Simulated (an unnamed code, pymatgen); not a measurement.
# Which functional gets the lattice constants of NbB₂ right?

NbB₂ in the hexagonal space group P6/mmm; a = 3.110 Å and c = 3.270 Å, as measured (doi:10.1016/0022-5088(88)90219-6). The cell and the atoms were relaxed at zero pressure with six functionals in the unnamed code.

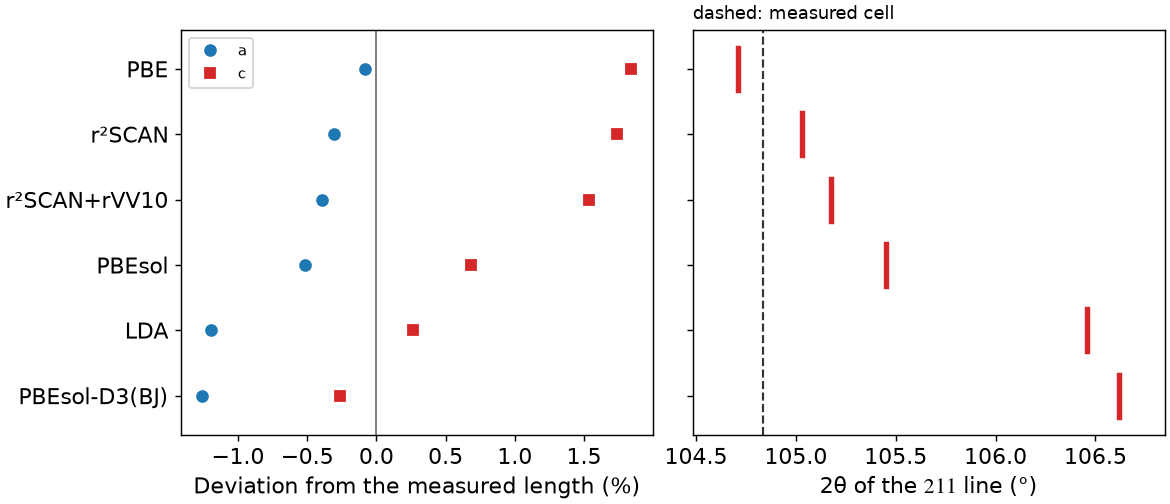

PBEsol comes closest to the measured volume (−0.3 %); PBEsol-D3(BJ) gives the smallest cell (−2.8 %) and PBE the largest (+1.7 %). LDA, PBEsol and PBE follow in their usual order: LDA binds most strongly, PBE least. The dispersion correction in PBEsol-D3(BJ) makes the cell's volume 2.4 % smaller than with PBEsol alone. Measured against experiment, every functional gives a larger c/a, by 1.0 % or more. That can be an error that they share or lie with the measured cell, its temperature for one. In a powder pattern that matters: with Cu Kα₁ radiation (1.5406 Å) the (211) line stands at 104.84° for the measured cell and between 104.71° and 106.62° for the computed ones. The computed cells leave out thermal expansion and zero-point motion, which usually make a real cell slightly larger; the temperature of the measurement isn't recorded.

| functional | a (Å) | c (Å) | volume (%) |
| --- | --- | --- | --- |
| measured | 3.110 | 3.270 |  |
| PBEsol-D3(BJ) | 3.071 | 3.261 | −2.8 |
| LDA | 3.073 | 3.279 | −2.1 |
| PBEsol | 3.094 | 3.292 | −0.3 |
| r²SCAN+rVV10 | 3.098 | 3.320 | +0.7 |
| r²SCAN | 3.101 | 3.327 | +1.1 |
| PBE | 3.107 | 3.330 | +1.7 |

Run times and hardware (NbB2), all on 3 threads of Intel Xeon at 2.80GHz (Skylake/Cascade Lake), shared host:

| program | run | level | atoms | k-mesh | cutoff | wall time |
| --- | --- | --- | --- | --- | --- | --- |
| pymatgen | X-ray powder pattern | – | – | – | – | 2.2 s |
| unnamed code | cell relaxation | PBEsol | 3 | 12×12×10 | 420 eV | 7.5 s |
| unnamed code | cell relaxation | PBE | 3 | 12×12×10 | 420 eV | 9 s |
| unnamed code | cell relaxation | LDA | 3 | 12×12×10 | 420 eV | 10 s |
| unnamed code | cell relaxation | r2SCAN | 3 | 12×12×10 | 500 eV | 18 s |
| unnamed code | cell relaxation | r2SCAN+rVV10 | 3 | 12×12×10 | 500 eV | 22 s |
| unnamed code | cell relaxation | PBEsol-D3(BJ) | 3 | 12×12×10 | 420 eV | 12 s |
